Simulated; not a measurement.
Run report: HfO2, geometry relaxation (part 1 of 2)

- system: HfO2 (P2₁/c, 12 atoms in the cell)
- method: DFT PBE, scalar-relativistic, plane waves, PAW, no spin polarisation

The structure derives from an entry of the Crystallography Open Database.

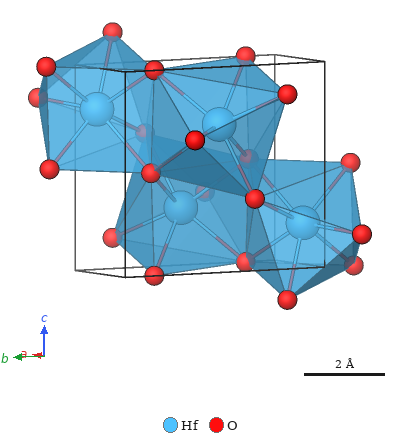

The starting structure (polyhedral view of the cell of the calculation, seen at an oblique angle; polyhedra are completed across the faces of the cell).

Input file
```yaml
crystal:
  lattice:
    - [5.118, 0.0, 0.0]
    - [0.0, 5.1857, 0.0]
    - [-0.8586630598, 0.0, 5.2138671406]
  atoms:
    - { symbol: Hf, position: [0.2755, 0.0397, 0.208] }
    - { symbol: Hf, position: [0.7245, 0.5397, 0.292] }
    - { symbol: Hf, position: [0.7245, 0.9603, 0.792] }
    - { symbol: Hf, position: [0.2755, 0.4603, 0.708] }
    - { symbol: O, position: [0.4487, 0.7581, 0.4801] }
    - { symbol: O, position: [0.5513, 0.2581, 0.0199] }
    - { symbol: O, position: [0.5513, 0.2419, 0.5199] }
    - { symbol: O, position: [0.4487, 0.7419, 0.9801] }
    - { symbol: O, position: [0.0742, 0.3316, 0.3467] }
    - { symbol: O, position: [0.9258, 0.8316, 0.1533] }
    - { symbol: O, position: [0.9258, 0.6684, 0.6533] }
    - { symbol: O, position: [0.0742, 0.1684, 0.8467] }
basis:
  ecutwfc: 420
  ecutrho_ratio: 4
kpoints:
  mp_grid: { grid: [6, 6, 6] }
hamiltonian:
  xc: pbe
scf:
  occupations: { method: gaussian, width: 0.05 }
output:
  forces: true
  stress: true
  eigenvalues: true
relax:
  f_tol: 0.01
  max_steps: 40
  cell: { stress_tol: 0.1, fix: [volume] }
```

Run on 4 threads of Intel Xeon @ 2.50GHz (Skylake/Cascade Lake), 189 GiB of memory available, shared host.

Launch command:
```bash
dft run input.yaml --threads 4 --pin off --max-ram 10240MiB --backend cpu --events-out ev --progress --plain --runs-dir out
```

What the program printed
```
Engine: dft, x86_64-unknown-linux-gnu
Pseudopotentials: kind: paw
Pseudopotential: Hf, paw, valence charge 26, recommended cutoff 420 eV (normal), Hf.paw
Pseudopotential: O, paw, valence charge 6, recommended cutoff 420 eV (normal), O.paw
Functional definition: PBE
  parameter kappa = 0.804
  parameter beta = 0.06672455060314922
  exchange = pbe_x(kappa = kappa, mu = beta*pi^2/3)
  correlation = pbe_c(beta = beta)
Crystal: 12 atoms, lattice volume = 138.378 Å³
Basis set: ecut = 420 eV, 2699 PW (Γ), exchange–correlation on 72×72×72 points (8 copies of the dense FFT grid, shifted against one another)
Bands: 92, of which v1, the nominal top of the filled ones, is band 76 counted from 1 (75 counted from 0)
Symmetry: 4 space group operations
Space group: P21/c (ITA 14), of the structure as read, at distance tolerance 5.2e-5 Å
k-points: 80 of 216
Non-local potential: Hf, projectors of the file, l = 0: 3, l = 1: 2, l = 2: 2, l = 3: 3
Non-local potential: O, projectors of the file, l = 0: 2, l = 1: 2, l = 2: 1
PAW form: soft (Blöchl's): semilocal exchange-correlation on the pseudo side does not see the compensation charge
PAW one-centre angular grid: Hf, 590 points (default); XC on 64 Gauss nodes
PAW one-centre angular grid: O, 110 points (default); XC on 64 Gauss nodes
Initial density: superposition of atomic densities (neutral atoms: chi_scale 0, normalization atom), corrected by the library's trained network
Initial wavefunctions: pseudopotential atomic-orbital guess
Functional: x = pbe(κ = 0.804, μ = 0.2195149727645171), c = pbe(β = 0.06672455060314922)
SCF iter   1: F=—  HF=-67446.628929 eV  |F-HF|=—  |Δ(HF+E_count)|=         —  Δρ=2.97e-3  dr2=5.20e-3  ethr=1.77e-3  ⟨swp⟩=5.4  Hψ=23014  notcnv=0  defer=189
preconditioner: auto → Resta (q_TF=auto, 2.771 Å⁻¹)  ε∞=5.3  [insulator: Δε(μ)=4.167 eV  Ē_g=18.204 eV  σ=0.050 eV  W_gap=1.00  n_scr=52 (ndim 8)  ℏωp=37.9 eV  f_vac=0.076  D(μ)=0.00/eV (n_scr^D=0)  ε∞_Penn≈5.3]
SCF iter   2: F=—  HF=-67446.630195 eV  |F-HF|=—  |Δ(HF+E_count)|=   1.27e-3  Δρ=1.51e-3  dr2=1.08e-3  ethr=3.42e-6  ⟨swp⟩=2.0  Hψ=13644  notcnv=0  defer=244
SCF iter   3: F=—  HF=-67446.630938 eV  |F-HF|=—  |Δ(HF+E_count)|=   7.43e-4  Δρ=5.62e-4  dr2=2.60e-4  ethr=7.12e-7  ⟨swp⟩=2.0  Hψ=11065  notcnv=0  defer=244
SCF iter   4: F=—  HF=-67446.631079 eV  |F-HF|=—  |Δ(HF+E_count)|=   1.41e-4  Δρ=1.08e-4  dr2=1.48e-5  ethr=1.71e-7  ⟨swp⟩=2.0  Hψ=11373  notcnv=0  defer=244
SCF iter   5: F=—  HF=-67446.631059 eV  |F-HF|=—  |Δ(HF+E_count)|=   1.98e-5  Δρ=5.16e-5  dr2=3.67e-6  ethr=9.75e-9  ⟨swp⟩=2.0  Hψ=11519  notcnv=0  defer=244
SCF iter   6: F=—  HF=-67446.631060 eV  |F-HF|=—  |Δ(HF+E_count)|=   5.83e-7  Δρ=2.30e-5  dr2=5.98e-7  ethr=2.42e-9  ⟨swp⟩=2.0  Hψ=11373  notcnv=0  defer=244
SCF iter   7: F=-67446.631060 eV  HF=-67446.631060 eV  |F-HF|=6.39e-8  |Δ(HF+E_count)|=   1.22e-7  Δρ=5.88e-6  dr2=5.26e-8  ethr=6.58e-11  ⟨swp⟩=10.2  Hψ=31930  notcnv=0
SCF 1 converged in 7 iterations: F = -67446.631060 eV  dr2 = 5.26e-8
  greatest PAW one-centre occupation: 0.999 electrons in one spin orbital (limit 2), on the Hf atom at site 3 (counted from 0), in its partial waves of l = 0
relax step   1: F+E_penalty+E_count = -67446.63106016 eV  Δ(F+E_penalty+E_count) = +0.000e0 eV  max|allowed force component| = 4.151e-1 eV/Å  Δτ_max = 0.0000 Å  P = +5.866 GPa  Ω = 138.378 Å³  fix = [volume]  reactions: volume +5.866 GPa  (7 SCF iters, dr2 threshold 1.00e-7 eV, accepted)
Basis set: ecut = 420 eV, 2703 PW (Γ), exchange–correlation on 72×72×72 points (8 copies of the dense FFT grid, shifted against one another)
Initial density: handed on by an earlier stage of this run
Initial wavefunctions: those handed on with the density
iter 1 solved again at ethr=2.69e-5 eV; its pass at ethr=3.10e-3 eV (dr2=4.09e-2 eV) is discarded
SCF iter   1: F=—  HF=-67446.650568 eV  |F-HF|=—  |Δ(HF+E_count)|=         —  Δρ=7.64e-3  dr2=3.92e-2  ethr=2.69e-5  ⟨swp⟩=3.0  Hψ=27124  notcnv=0  defer=1
preconditioner: auto → Resta (q_TF=auto, 2.771 Å⁻¹)  ε∞=5.3  [insulator: Δε(μ)=3.957 eV  Ē_g=18.192 eV  σ=0.050 eV  W_gap=1.00  n_scr=52 (ndim 8)  ℏωp=37.9 eV  f_vac=0.078  D(μ)=0.00/eV (n_scr^D=0)  ε∞_Penn≈5.3]
SCF iter   2: F=—  HF=-67446.641420 eV  |F-HF|=—  |Δ(HF+E_count)|=   9.15e-3  Δρ=3.72e-3  dr2=7.14e-3  ethr=2.58e-5  ⟨swp⟩=2.5  Hψ=12218  notcnv=0
SCF iter   3: F=—  HF=-67446.640105 eV  |F-HF|=—  |Δ(HF+E_count)|=   1.32e-3  Δρ=9.57e-4  dr2=5.74e-4  ethr=4.70e-6  ⟨swp⟩=2.0  Hψ=14385  notcnv=0
SCF iter   4: F=—  HF=-67446.640004 eV  |F-HF|=—  |Δ(HF+E_count)|=   1.01e-4  Δρ=3.09e-4  dr2=6.99e-5  ethr=3.78e-7  ⟨swp⟩=2.0  Hψ=11845  notcnv=0
SCF iter   5: F=—  HF=-67446.640014 eV  |F-HF|=—  |Δ(HF+E_count)|=   1.06e-5  Δρ=8.66e-5  dr2=8.08e-6  ethr=4.60e-8  ⟨swp⟩=2.0  Hψ=11514  notcnv=0
SCF iter   6: F=—  HF=-67446.640011 eV  |F-HF|=—  |Δ(HF+E_count)|=   3.29e-6  Δρ=3.54e-5  dr2=2.12e-6  ethr=7.89e-10  ⟨swp⟩=8.1  Hψ=35829  notcnv=0
SCF iter   7: F=-67446.640012 eV  HF=-67446.640012 eV  |F-HF|=3.04e-7  |Δ(HF+E_count)|=   1.05e-6  Δρ=2.00e-5  dr2=5.44e-7  ethr=7.89e-10  ⟨swp⟩=5.0  Hψ=29980  notcnv=0
SCF 2 converged in 7 iterations: F = -67446.640012 eV  dr2 = 5.44e-7
relax step   2: F+E_penalty+E_count = -67446.64001167 eV  Δ(F+E_penalty+E_count) = -8.952e-3 eV  max|allowed force component| = 2.146e-1 eV/Å  Δτ_max = 0.0339 Å  P = +4.995 GPa  Ω = 138.378 Å³  energy of the carried Pulay correction = -7.983e-16 eV  fix = [volume]  reactions: volume +4.995 GPa  (7 SCF iters, dr2 threshold 1.20e-6 eV, accepted)
iter 1 solved again at ethr=4.81e-6 eV; its pass at ethr=3.10e-3 eV (dr2=7.32e-3 eV) is discarded
SCF iter   1: F=—  HF=-67446.664022 eV  |F-HF|=—  |Δ(HF+E_count)|=         —  Δρ=3.19e-3  dr2=7.09e-3  ethr=4.81e-6  ⟨swp⟩=3.2  Hψ=29914  notcnv=0
preconditioner: auto → Resta (q_TF=auto, 2.771 Å⁻¹)  ε∞=5.3  [insulator: Δε(μ)=4.056 eV  Ē_g=18.204 eV  σ=0.050 eV  W_gap=1.00  n_scr=48 (ndim 8)  ℏωp=37.9 eV  f_vac=0.078  D(μ)=0.00/eV (n_scr^D=0)  ε∞_Penn≈5.3]
SCF iter   2: F=—  HF=-67446.662333 eV  |F-HF|=—  |Δ(HF+E_count)|=   1.69e-3  Δρ=1.56e-3  dr2=1.34e-3  ethr=4.66e-6  ⟨swp⟩=2.6  Hψ=12756  notcnv=0
SCF iter   3: F=—  HF=-67446.662060 eV  |F-HF|=—  |Δ(HF+E_count)|=   2.73e-4  Δρ=3.57e-4  dr2=8.27e-5  ethr=8.85e-7  ⟨swp⟩=2.0  Hψ=13103  notcnv=0
SCF iter   4: F=—  HF=-67446.661969 eV  |F-HF|=—  |Δ(HF+E_count)|=   9.11e-5  Δρ=1.21e-4  dr2=1.05e-5  ethr=5.44e-8  ⟨swp⟩=2.0  Hψ=11863  notcnv=0
SCF iter   5: F=—  HF=-67446.661971 eV  |F-HF|=—  |Δ(HF+E_count)|=   1.49e-6  Δρ=3.54e-5  dr2=1.16e-6  ethr=7.89e-10  ⟨swp⟩=7.5  Hψ=36602  notcnv=0
SCF iter   6: F=-67446.661970 eV  HF=-67446.661970 eV  |F-HF|=1.18e-7  |Δ(HF+E_count)|=   2.63e-7  Δρ=1.44e-5  dr2=2.92e-7  ethr=7.66e-10  ⟨swp⟩=5.4  Hψ=29013  notcnv=0
SCF 3 converged in 6 iterations: F = -67446.661970 eV  dr2 = 2.92e-7
relax step   3: F+E_penalty+E_count = -67446.66197049 eV  Δ(F+E_penalty+E_count) = -2.196e-2 eV  max|allowed force component| = 5.301e-2 eV/Å  Δτ_max = 0.0126 Å  P = +5.327 GPa  Ω = 138.378 Å³  energy of the carried Pulay correction = +2.281e-16 eV  fix = [volume]  reactions: volume +5.327 GPa  (6 SCF iters, dr2 threshold 1.20e-6 eV, accepted)
Basis set: ecut = 420 eV, 2707 PW (Γ), exchange–correlation on 72×72×72 points (8 copies of the dense FFT grid, shifted against one another)
iter 1 solved again at ethr=8.11e-7 eV; its pass at ethr=3.10e-3 eV (dr2=1.23e-3 eV) is discarded
SCF iter   1: F=—  HF=-67446.664196 eV  |F-HF|=—  |Δ(HF+E_count)|=         —  Δρ=1.35e-3  dr2=1.24e-3  ethr=8.11e-7  ⟨swp⟩=2.9  Hψ=25649  notcnv=0
preconditioner: auto → Resta (q_TF=auto, 2.771 Å⁻¹)  ε∞=5.3  [insulator: Δε(μ)=4.032 eV  Ē_g=18.198 eV  σ=0.050 eV  W_gap=1.00  n_scr=52 (ndim 8)  ℏωp=37.9 eV  f_vac=0.078  D(μ)=0.00/eV (n_scr^D=0)  ε∞_Penn≈5.3]
SCF iter   2: F=—  HF=-67446.664127 eV  |F-HF|=—  |Δ(HF+E_count)|=   6.92e-5  Δρ=7.50e-4  dr2=4.15e-4  ethr=8.11e-7  ⟨swp⟩=1.0  Hψ=7360  notcnv=0
SCF iter   3: F=—  HF=-67446.664148 eV  |F-HF|=—  |Δ(HF+E_count)|=   2.09e-5  Δρ=2.45e-4  dr2=6.57e-5  ethr=2.73e-7  ⟨swp⟩=2.0  Hψ=11821  notcnv=0
SCF iter   4: F=—  HF=-67446.664055 eV  |F-HF|=—  |Δ(HF+E_count)|=   9.27e-5  Δρ=5.76e-5  dr2=4.17e-6  ethr=4.32e-8  ⟨swp⟩=2.0  Hψ=11855  notcnv=0
SCF iter   5: F=—  HF=-67446.664057 eV  |F-HF|=—  |Δ(HF+E_count)|=   1.68e-6  Δρ=1.67e-5  dr2=2.85e-7  ethr=2.74e-9  ⟨swp⟩=2.0  Hψ=11865  notcnv=0
SCF iter   6: F=-67446.664057 eV  HF=-67446.664057 eV  |F-HF|=7.55e-8  |Δ(HF+E_count)|=   2.48e-7  Δρ=1.05e-5  dr2=1.22e-7  ethr=1.16e-10  ⟨swp⟩=7.5  Hψ=31561  notcnv=0
SCF 4 converged in 6 iterations: F = -67446.664057 eV  dr2 = 1.22e-7
relax step   4: F+E_penalty+E_count = -67446.66405676 eV  Δ(F+E_penalty+E_count) = -2.086e-3 eV  max|allowed force component| = 6.218e-2 eV/Å  Δτ_max = 0.0168 Å  P = +5.089 GPa  Ω = 138.378 Å³  energy of the carried Pulay correction = -5.702e-16 eV  fix = [volume]  reactions: volume +5.089 GPa  (6 SCF iters, dr2 threshold 1.76e-7 eV, accepted)
iter 1 solved again at ethr=2.51e-6 eV; its pass at ethr=3.10e-3 eV (dr2=3.82e-3 eV) is discarded
SCF iter   1: F=—  HF=-67446.666141 eV  |F-HF|=—  |Δ(HF+E_count)|=         —  Δρ=2.37e-3  dr2=3.86e-3  ethr=2.51e-6  ⟨swp⟩=2.5  Hψ=26122  notcnv=0  defer=1
preconditioner: auto → Resta (q_TF=auto, 2.771 Å⁻¹)  ε∞=5.3  [insulator: Δε(μ)=4.070 eV  Ē_g=18.195 eV  σ=0.050 eV  W_gap=1.00  n_scr=52 (ndim 8)  ℏωp=37.9 eV  f_vac=0.077  D(μ)=0.00/eV (n_scr^D=0)  ε∞_Penn≈5.3]
SCF iter   2: F=—  HF=-67446.666072 eV  |F-HF|=—  |Δ(HF+E_count)|=   6.90e-5  Δρ=1.36e-3  dr2=1.38e-3  ethr=2.51e-6  ⟨swp⟩=1.0  Hψ=7374  notcnv=0  defer=1
SCF iter   3: F=—  HF=-67446.666177 eV  |F-HF|=—  |Δ(HF+E_count)|=   1.05e-4  Δρ=2.33e-4  dr2=6.58e-5  ethr=9.10e-7  ⟨swp⟩=2.0  Hψ=11737  notcnv=0  defer=1
SCF iter   4: F=—  HF=-67446.666115 eV  |F-HF|=—  |Δ(HF+E_count)|=   6.15e-5  Δρ=1.15e-4  dr2=1.53e-5  ethr=4.33e-8  ⟨swp⟩=2.0  Hψ=12153  notcnv=0  defer=1
SCF iter   5: F=—  HF=-67446.666116 eV  |F-HF|=—  |Δ(HF+E_count)|=   6.40e-7  Δρ=2.98e-5  dr2=9.60e-7  ethr=1.01e-8  ⟨swp⟩=2.0  Hψ=11652  notcnv=0  defer=1
SCF iter   6: F=—  HF=-67446.666117 eV  |F-HF|=—  |Δ(HF+E_count)|=   9.94e-7  Δρ=1.88e-5  dr2=4.17e-7  ethr=1.59e-10  ⟨swp⟩=8.0  Hψ=33863  notcnv=0
SCF iter   7: F=-67446.666117 eV  HF=-67446.666117 eV  |F-HF|=1.23e-8  |Δ(HF+E_count)|=   2.29e-8  Δρ=4.08e-6  dr2=2.27e-8  ethr=1.59e-10  ⟨swp⟩=4.0  Hψ=24034  notcnv=0
SCF 5 converged in 7 iterations: F = -67446.666117 eV  dr2 = 2.27e-8
relax step   5: F+E_penalty+E_count = -67446.66611682 eV  Δ(F+E_penalty+E_count) = -2.060e-3 eV  max|allowed force component| = 5.451e-2 eV/Å  Δτ_max = 0.0331 Å  P = +4.769 GPa  Ω = 138.378 Å³  energy of the carried Pulay correction = -4.562e-16 eV  fix = [volume]  reactions: volume +4.769 GPa  (7 SCF iters, dr2 threshold 2.42e-7 eV, accepted)
iter 1 solved again at ethr=4.16e-7 eV; its pass at ethr=3.10e-3 eV (dr2=6.32e-4 eV) is discarded
SCF iter   1: F=—  HF=-67446.666891 eV  |F-HF|=—  |Δ(HF+E_count)|=         —  Δρ=8.05e-4  dr2=6.21e-4  ethr=4.16e-7  ⟨swp⟩=2.7  Hψ=23778  notcnv=0
preconditioner: auto → Resta (q_TF=auto, 2.771 Å⁻¹)  ε∞=5.3  [insulator: Δε(μ)=4.058 eV  Ē_g=18.196 eV  σ=0.050 eV  W_gap=1.00  n_scr=52 (ndim 8)  ℏωp=37.9 eV  f_vac=0.076  D(μ)=0.00/eV (n_scr^D=0)  ε∞_Penn≈5.3]
SCF iter   2: F=—  HF=-67446.666771 eV  |F-HF|=—  |Δ(HF+E_count)|=   1.20e-4  Δρ=4.20e-4  dr2=1.65e-4  ethr=4.09e-7  ⟨swp⟩=2.2  Hψ=12767  notcnv=0
SCF iter   3: F=—  HF=-67446.666651 eV  |F-HF|=—  |Δ(HF+E_count)|=   1.20e-4  Δρ=1.46e-4  dr2=2.32e-5  ethr=1.08e-7  ⟨swp⟩=2.0  Hψ=10981  notcnv=0
SCF iter   4: F=—  HF=-67446.666647 eV  |F-HF|=—  |Δ(HF+E_count)|=   4.00e-6  Δρ=3.40e-5  dr2=1.46e-6  ethr=1.52e-8  ⟨swp⟩=2.0  Hψ=11844  notcnv=0
SCF iter   5: F=-67446.666647 eV  HF=-67446.666647 eV  |F-HF|=7.23e-8  |Δ(HF+E_count)|=   2.30e-7  Δρ=1.06e-5  dr2=1.16e-7  ethr=1.22e-10  ⟨swp⟩=7.9  Hψ=36982  notcnv=0
SCF 6 converged in 5 iterations: F = -67446.666647 eV  dr2 = 1.16e-7
relax step   6: F+E_penalty+E_count = -67446.66664702 eV  Δ(F+E_penalty+E_count) = -5.302e-4 eV  max|allowed force component| = 5.649e-3 eV/Å  Δτ_max = 0.0057 Å  P = +4.715 GPa  Ω = 138.378 Å³  energy of the carried Pulay correction = -4.562e-16 eV  fix = [volume]  reactions: volume +4.715 GPa  (5 SCF iters, dr2 threshold 1.86e-7 eV, accepted)
Initial wavefunctions: pseudopotential atomic-orbital guess (no wavefunctions were taken with the density)
iter 1 solved again at ethr=6.81e-8 eV; its pass at ethr=3.10e-3 eV (dr2=1.04e-4 eV) is discarded
SCF iter   1: F=—  HF=-67446.666742 eV  |F-HF|=—  |Δ(HF+E_count)|=         —  Δρ=3.60e-5  dr2=2.46e-7  ethr=6.81e-8  ⟨swp⟩=4.0  Hψ=45904  notcnv=0
preconditioner: auto → Resta (q_TF=auto, 2.771 Å⁻¹)  ε∞=5.3  [insulator: Δε(μ)=4.061 eV  Ē_g=18.197 eV  σ=0.050 eV  W_gap=1.00  n_scr=52 (ndim 8)  ℏωp=37.9 eV  f_vac=0.076  D(μ)=0.00/eV (n_scr^D=0)  ε∞_Penn≈5.3]
SCF iter   2: F=—  HF=-67446.666666 eV  |F-HF|=—  |Δ(HF+E_count)|=   7.58e-5  Δρ=1.87e-5  dr2=8.54e-8  ethr=1.62e-10  ⟨swp⟩=2.5  Hψ=13517  notcnv=0
SCF iter   3: F=—  HF=-67446.666668 eV  |F-HF|=—  |Δ(HF+E_count)|=   1.67e-6  Δρ=8.73e-6  dr2=2.88e-8  ethr=5.62e-11  ⟨swp⟩=2.0  Hψ=11143  notcnv=0
SCF iter   4: F=—  HF=-67446.666668 eV  |F-HF|=—  |Δ(HF+E_count)|=   3.82e-7  Δρ=1.69e-6  dr2=3.08e-9  ethr=1.89e-11  ⟨swp⟩=2.0  Hψ=12160  notcnv=0
SCF iter   5: F=—  HF=-67446.666668 eV  |F-HF|=—  |Δ(HF+E_count)|=   4.29e-9  Δρ=9.03e-7  dr2=7.23e-10  ethr=2.03e-12  ⟨swp⟩=2.0  Hψ=12160  notcnv=0
SCF iter   6: F=-67446.666668 eV  HF=-67446.666668 eV  |F-HF|=5.82e-11  |Δ(HF+E_count)|=   2.44e-9  Δρ=1.37e-7  dr2=1.67e-11  ethr=1.00e-12  ⟨swp⟩=4.1  Hψ=25893  notcnv=0
SCF 7 converged in 6 iterations: F = -67446.666668 eV  dr2 = 1.67e-11
relax step   7: F+E_penalty+E_count = -67446.66666825 eV  Δ(F+E_penalty+E_count) = -2.123e-5 eV  max|allowed force component| = 5.821e-3 eV/Å  Δτ_max = 0.0000 Å  P = +4.714 GPa  Ω = 138.378 Å³  fix = [volume]  reactions: volume +4.714 GPa  stress off target by 4.55e-2 GPa on what of the cell is left free  SCF on the basis re-selected at this cell (its energy is not comparable with the rows above)  (6 SCF iters)
```

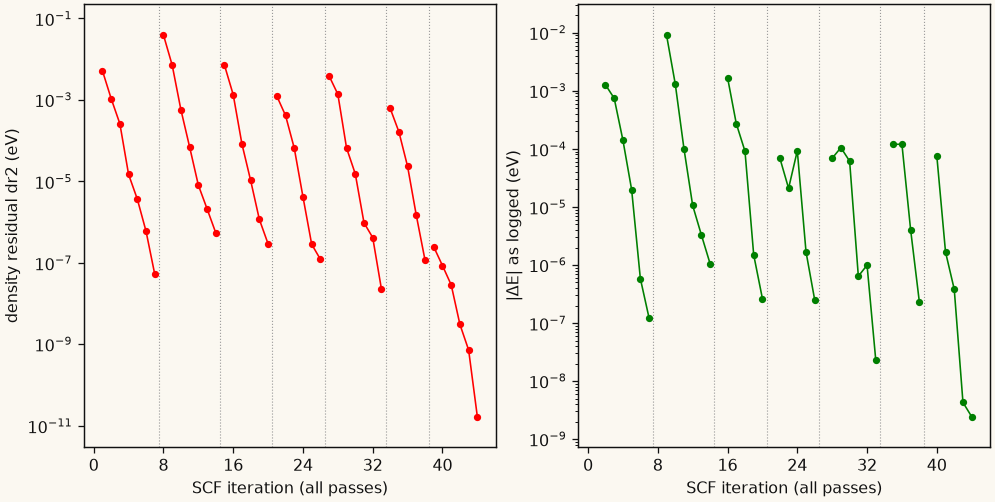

Convergence of the self-consistent field: density residual dr2 and size of the energy change against the SCF iteration. The dotted lines part the SCF passes of the relaxation: geometry steps, rejected trials and re-solves on a re-selected basis. The 7 passes take 5 to 7 iterations each, 44 in all.

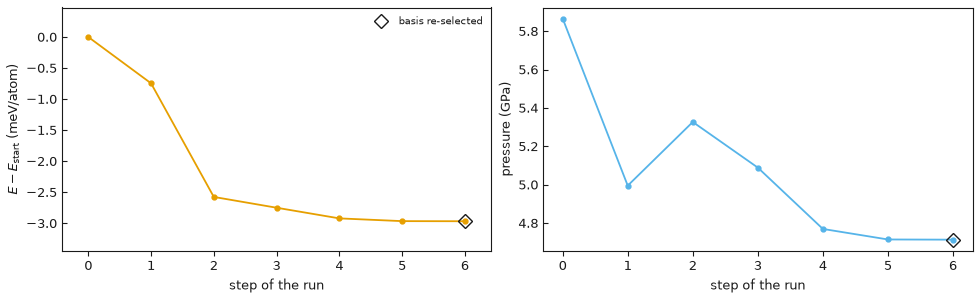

Progress of the relaxation, step by step (the first geometry is step 0 here and step 1 in the log).

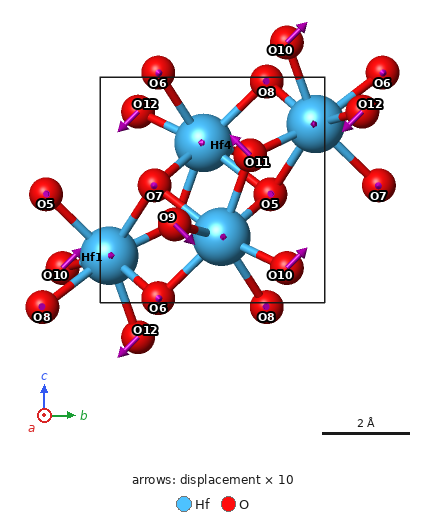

The starting structure with the displacements (without the part carried along by the change of the cell) as pink arrows, magnified 10 times (ball-and-stick view of the cell of the calculation, with bonded neighbours outside it, along the a axis). The energy falls by 3.0 meV per atom in 5 geometry steps. The largest force component goes from 0.42 to 0.0058 eV/Å. The pressure goes from 5.87 to 4.71 GPa. The largest moves relative to the cell, 0.068 Å, are those of O9, O10, O11 and O12. By element the largest moves are O 0.068 Å, Hf 0.015 Å. The drawn cell changes at constant volume: a 5.118 → 5.108 Å (−0.2 %), b 5.186 → 5.201 Å (+0.3 %), c 5.284 → 5.279 Å (−0.1 %). Among the contacts that change: Hf1–O12 2.124 → 2.149 Å, Hf1–O10 2.070 → 2.053 Å, Hf1–O9 2.034 → 2.047 Å, Hf1–O7 2.248 → 2.240 Å. Among the angles that change: Hf1–O12–Hf4 111.0° → 108.8°. The space group stays P2_1/c (No. 14). A last SCF at the same geometry on a re-selected plane-wave basis shifts the energy by next to nothing (0.0 meV per atom). (Atoms are counted from 1 in the order of the input.)

Run time: the PBE fixed-volume relaxation behind this (12 atoms in its input) took 5.5 min of wall time on 4 threads of Intel Xeon at 2.5 GHz (Skylake/Cascade Lake). The machine was shared, so the time is rough. The program was a development build.
